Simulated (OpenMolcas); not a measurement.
Run report: Ni⁴⁺, multiconfigurational calculation

System: Ni⁴⁺, among 4 point charges of −1.5 e at 1.9 Å, square (D4h), whose field is part of the energies.
Method: state-averaged SS-CASPT2, IPEA shift 0.25, imaginary shift 0.1 hartree, closed shells 3s 3p correlated, active space 6 electrons in the shell 3d, basis ANO-RCC-VDZP, DKH2 scalar Hamiltonian, spin-orbit coupling by RASSI with atomic mean-field integrals (OpenMolcas).

Input:
```
&GATEWAY
Coord
1

Ni 0.0 0.0 0.0
Basis=ANO-RCC-VDZP
Group=XYZ
NoMove
AngMom=0.0 0.0 0.0
AMFI
XField
2 Angstrom 0
1.900000 0.000000 0.000000 -1.500000
0.000000 1.900000 0.000000 -1.500000
&SEWARD
&RASSCF
FileOrb=start.orb
Symmetry=1
Spin=5
nActEl=6 0 0
Inactive=3 6
Ras2=5 0
CIRoot=5 5 1
SDav=5
CIMx=300
Iter=120 100
PrWF=0.3
OrbListing=Nothing
MaxOrb=0
>>> COPY $Project.JobIph JOB001
&RASSCF
FileOrb=start.orb
Symmetry=1
Spin=3
nActEl=6 0 0
Inactive=3 6
Ras2=5 0
CIRoot=45 45 1
SDav=45
CIMx=300
Iter=120 100
PrWF=0.3
OrbListing=Nothing
MaxOrb=0
>>> COPY $Project.JobIph JOB002
&RASSCF
FileOrb=start.orb
Symmetry=1
Spin=1
nActEl=6 0 0
Inactive=3 6
Ras2=5 0
CIRoot=50 50 1
SDav=50
CIMx=300
Iter=120 100
PrWF=0.3
OrbListing=Nothing
MaxOrb=0
>>> COPY $Project.JobIph JOB003
&RASSI
NrOfJobIphs=3 5 45 50
1 2 3 4 5
1 2 3 4 5 6 7 8 9 10 11 12 13 14 15 16 17 18 19 20 21 22 23 24 25 26 27
28 29 30 31 32 33 34 35 36 37 38 39 40 41 42 43 44 45
1 2 3 4 5 6 7 8 9 10 11 12 13 14 15 16 17 18 19 20 21 22 23 24 25 26 27
28 29 30 31 32 33 34 35 36 37 38 39 40 41 42 43 44 45 46 47 48 49 50
IphNames
JOB001
JOB002
JOB003
EJob
SpinOrbit
DIPRint=1.0
SOCoupling=1000.0
Subsets=2
Property=9
'ANGMOM' 1 'ANGMOM' 2 'ANGMOM' 3 'MLTPL  1' 1 'MLTPL  1' 2 'MLTPL  1' 3
'AMFI' 1 'AMFI' 2 'AMFI' 3
SOProperty=3
'ANGMOM' 1 'ANGMOM' 2 'ANGMOM' 3
>>> COPY JOB001 $Project.JobIph
&CASPT2
Multistate=5 1 2 3 4 5
NoMult
Frozen=2 3
IPEA=0.25
Imaginary=0.1
MaxIter=60
WThr=0.0 0.3 0.05
PrWF=0.5
NoMix
>>> COPY JOB002 $Project.JobIph
&CASPT2
Multistate=45 1 2 3 4 5 6 7 8 9 10 11 12 13 14 15 16 17 18 19 20 21 22
23 24 25 26 27 28 29 30 31 32 33 34 35 36 37 38 39 40 41 42 43 44 45
NoMult
Frozen=2 3
IPEA=0.25
Imaginary=0.1
MaxIter=60
WThr=0.0 0.3 0.05
PrWF=0.5
NoMix
>>> COPY JOB003 $Project.JobIph
&CASPT2
Multistate=50 1 2 3 4 5 6 7 8 9 10 11 12 13 14 15 16 17 18 19 20 21 22
23 24 25 26 27 28 29 30 31 32 33 34 35 36 37 38 39 40 41 42 43 44 45 46
47 48 49 50
NoMult
Frozen=2 3
IPEA=0.25
Imaginary=0.1
MaxIter=60
WThr=0.0 0.3 0.05
PrWF=0.5
NoMix
```

The file start.orb holds starting orbitals from an earlier step. A driver script formed the levels outside the program, from RASSI's spin-orbit matrix and the CASPT2 energies (for multi-state variants, the effective Hamiltonian), averaged over the components of each term or state. The log and the time are those of the CASPT2 step.

Hardware: 1 thread of Arm Neoverse V1, 24 GiB of memory available, shared host.

Command:
```bash
OMP_NUM_THREADS=1 MOLCAS_MEM=1689 MOLCAS_PROJECT=a pymolcas a.inp > a.log  # once for each step of the input, in one work folder
```

The program's output (extracts):
```
--- CASPT2 ---
Orbital specifications:
      -----------------------

      Symmetry species                           1   2
                                                ag  au
      Frozen orbitals                            2   3
      Inactive orbitals                          1   3
      Active orbitals                            5   0
      Secondary orbitals                         7  13
      Deleted orbitals                           0   0
      Number of basis functions                 15  19
Type of calculation                        SS-CASPT2
      Fock operator                              state-specific
      IPEA shift                                 0.25
      Real shift                                 0.00
      Imaginary shift                            0.10
      The input orbitals will be transformed to quasi-canonical
Reference energy:       -1521.7056651379
      E2 (Non-variational):      -0.2955274294
      Shift correction:          -0.0000521542
      E2 (Variational):          -0.2955795836
      Total energy:           -1522.0012447215
      Residual norm:              0.0000004963
      Reference weight:           0.96490
      Contributions to the CASPT2 correlation energy
      Active & Virtual Only:         -0.0850291800
      One Inactive Excited:          -0.1472130557
      Two Inactive Excited:          -0.0632851936
Reference energy:       -1521.6995144372
      E2 (Non-variational):      -0.2952492312
      Shift correction:          -0.0000520056
      E2 (Variational):          -0.2953012369
      Total energy:           -1521.9948156741
      Residual norm:              0.0000007432
      Reference weight:           0.96496
      Contributions to the CASPT2 correlation energy
      Active & Virtual Only:         -0.0848483445
      One Inactive Excited:          -0.1470881609
      Two Inactive Excited:          -0.0633127259
::    CASPT2 Root  1     Total energy:  -1522.00124472
::    CASPT2 Root  2     Total energy:  -1521.99481567
::    CASPT2 Root  3     Total energy:  -1521.99481567
::    CASPT2 Root  4     Total energy:  -1521.96949759
::    CASPT2 Root  5     Total energy:  -1521.95864760
--- CASPT2 ---
Orbital specifications:
      -----------------------

      Symmetry species                           1   2
                                                ag  au
      Frozen orbitals                            2   3
      Inactive orbitals                          1   3
      Active orbitals                            5   0
      Secondary orbitals                         7  13
      Deleted orbitals                           0   0
      Number of basis functions                 15  19
Type of calculation                        SS-CASPT2
      Fock operator                              state-specific
      IPEA shift                                 0.25
      Real shift                                 0.00
      Imaginary shift                            0.10
      The input orbitals will be transformed to quasi-canonical
Reference energy:       -1521.5672752308
      E2 (Non-variational):      -0.2989655771
      Shift correction:          -0.0000521284
      E2 (Variational):          -0.2990177056
      Total energy:           -1521.8662929363
      Residual norm:              0.0000002188
      Reference weight:           0.96461
      Contributions to the CASPT2 correlation energy
      Active & Virtual Only:         -0.0840901189
      One Inactive Excited:          -0.1563586925
      Two Inactive Excited:          -0.0585167658
Reference energy:       -1521.5672752308
      E2 (Non-variational):      -0.2989655782
      Shift correction:          -0.0000521284
      E2 (Variational):          -0.2990177067
      Total energy:           -1521.8662929374
      Residual norm:              0.0000002188
      Reference weight:           0.96461
      Contributions to the CASPT2 correlation energy
      Active & Virtual Only:         -0.0840901206
      One Inactive Excited:          -0.1563586923
      Two Inactive Excited:          -0.0585167653
::    CASPT2 Root  1     Total energy:  -1521.86629294
::    CASPT2 Root  2     Total energy:  -1521.86629294
::    CASPT2 Root  3     Total energy:  -1521.86560876
::    CASPT2 Root  4     Total energy:  -1521.86477888
::    CASPT2 Root  5     Total energy:  -1521.86477888
::    CASPT2 Root  6     Total energy:  -1521.86355868
::    CASPT2 Root  7     Total energy:  -1521.86378365
::    CASPT2 Root  8     Total energy:  -1521.86013392
::    CASPT2 Root  9     Total energy:  -1521.85767888
::    CASPT2 Root 10     Total energy:  -1521.85767888
::    CASPT2 Root 11     Total energy:  -1521.85732811
::    CASPT2 Root 12     Total energy:  -1521.86142736
::    CASPT2 Root 13     Total energy:  -1521.86142736
::    CASPT2 Root 14     Total energy:  -1521.85643264
::    CASPT2 Root 15     Total energy:  -1521.85820141
::    CASPT2 Root 16     Total energy:  -1521.85298076
::    CASPT2 Root 17     Total energy:  -1521.84860337
::    CASPT2 Root 18     Total energy:  -1521.84860337
::    CASPT2 Root 19     Total energy:  -1521.84632663
::    CASPT2 Root 20     Total energy:  -1521.84632663
::    CASPT2 Root 21     Total energy:  -1521.84453956
::    CASPT2 Root 22     Total energy:  -1521.83264258
::    CASPT2 Root 23     Total energy:  -1521.82691078
::    CASPT2 Root 24     Total energy:  -1521.82691078
::    CASPT2 Root 25     Total energy:  -1521.82530435
::    CASPT2 Root 26     Total energy:  -1521.81773490
::    CASPT2 Root 27     Total energy:  -1521.81773490
::    CASPT2 Root 28     Total energy:  -1521.81729029
::    CASPT2 Root 29     Total energy:  -1521.81661571
::    CASPT2 Root 30     Total energy:  -1521.81573217
--- CASPT2 ---
Orbital specifications:
      -----------------------

      Symmetry species                           1   2
                                                ag  au
      Frozen orbitals                            2   3
      Inactive orbitals                          1   3
      Active orbitals                            5   0
      Secondary orbitals                         7  13
      Deleted orbitals                           0   0
      Number of basis functions                 15  19
Type of calculation                        SS-CASPT2
      Fock operator                              state-specific
      IPEA shift                                 0.25
      Real shift                                 0.00
      Imaginary shift                            0.10
      The input orbitals will be transformed to quasi-canonical
Reference energy:       -1521.5081628502
      E2 (Non-variational):      -0.2996464707
      Shift correction:          -0.0000520967
      E2 (Variational):          -0.2996985674
      Total energy:           -1521.8078614176
      Residual norm:              0.0000001528
      Reference weight:           0.96451
      Contributions to the CASPT2 correlation energy
      Active & Virtual Only:         -0.0833134685
      One Inactive Excited:          -0.1620228554
      Two Inactive Excited:          -0.0543101469
Reference energy:       -1521.5080393205
      E2 (Non-variational):      -0.2998012993
      Shift correction:          -0.0000522038
      E2 (Variational):          -0.2998535032
      Total energy:           -1521.8078928236
      Residual norm:              0.0000001550
      Reference weight:           0.96446
      Contributions to the CASPT2 correlation energy
      Active & Virtual Only:         -0.0833037134
      One Inactive Excited:          -0.1624097359
      Two Inactive Excited:          -0.0540878500
::    CASPT2 Root  1     Total energy:  -1521.80786142
::    CASPT2 Root  2     Total energy:  -1521.80789282
::    CASPT2 Root  3     Total energy:  -1521.80296500
::    CASPT2 Root  4     Total energy:  -1521.80296500
::    CASPT2 Root  5     Total energy:  -1521.79690125
::    CASPT2 Root  6     Total energy:  -1521.79336111
::    CASPT2 Root  7     Total energy:  -1521.79870431
::    CASPT2 Root  8     Total energy:  -1521.79870431
::    CASPT2 Root  9     Total energy:  -1521.79835591
::    CASPT2 Root 10     Total energy:  -1521.79677256
::    CASPT2 Root 11     Total energy:  -1521.79397978
::    CASPT2 Root 12     Total energy:  -1521.79397978
::    CASPT2 Root 13     Total energy:  -1521.79220590
::    CASPT2 Root 14     Total energy:  -1521.78460981
::    CASPT2 Root 15     Total energy:  -1521.78172960
::    CASPT2 Root 16     Total energy:  -1521.78172960
::    CASPT2 Root 17     Total energy:  -1521.77626582
::    CASPT2 Root 18     Total energy:  -1521.77706308
::    CASPT2 Root 19     Total energy:  -1521.77878670
::    CASPT2 Root 20     Total energy:  -1521.77878670
::    CASPT2 Root 21     Total energy:  -1521.78260725
::    CASPT2 Root 22     Total energy:  -1521.78167491
::    CASPT2 Root 23     Total energy:  -1521.77239060
::    CASPT2 Root 24     Total energy:  -1521.77728875
::    CASPT2 Root 25     Total energy:  -1521.76635236
::    CASPT2 Root 26     Total energy:  -1521.75407859
::    CASPT2 Root 27     Total energy:  -1521.75407859
::    CASPT2 Root 28     Total energy:  -1521.73429653
::    CASPT2 Root 29     Total energy:  -1521.73429653
::    CASPT2 Root 30     Total energy:  -1521.73233728
```

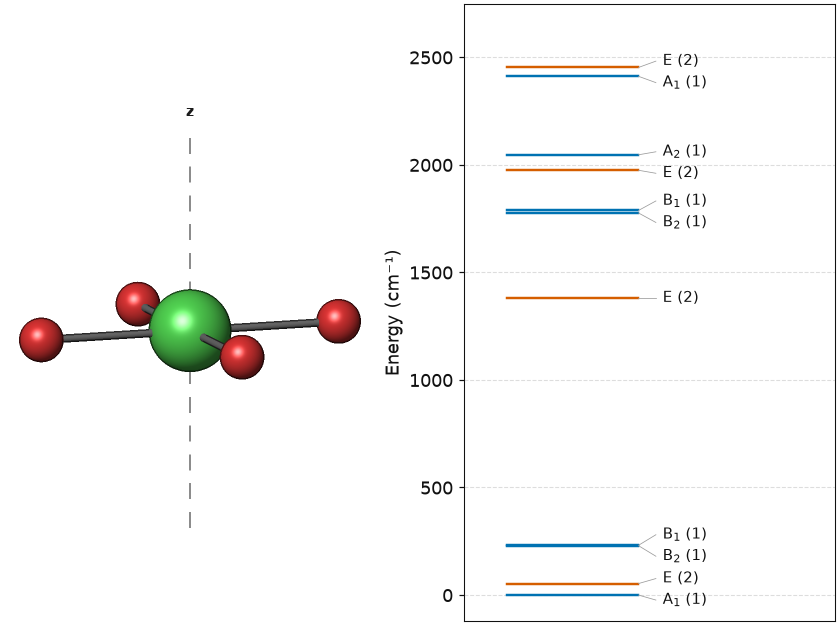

**Figure 1.** Ni⁴⁺ (3d⁶) among 4 point charges of −1.5 e at 1.9 Å, arranged as: square (D4h), with its levels. Labels give the representation in O, Td, D4 or D3 as the site allows (double group for half-integer spin) where it could be assigned and, in brackets, the degeneracy; spin-free states, where drawn, share the zero of the spin-orbit levels. The ground level is A₁, non-degenerate, 100 % from states of spin multiplicity 5. The next level lies at 53 cm⁻¹ (E).

Results in brief:

| quantity | value |
| --- | --- |
| outcome | converged |
| energy of the lowest spin-free term | −1522.00124 hartree |
| energy of the lowest spin-orbit level | −1522.00355 hartree |
| CASPT2 correlation energy | −0.2956 hartree |
| largest spread among components of a term | 0.0 cm⁻¹ |
| lowest reference weight | 0.956 |
| wall time | 6 s |

Notes:

Limits: point charges lack covalency, field too small at true ligand charges; small active space favours high spin, ground spin may be wrong.
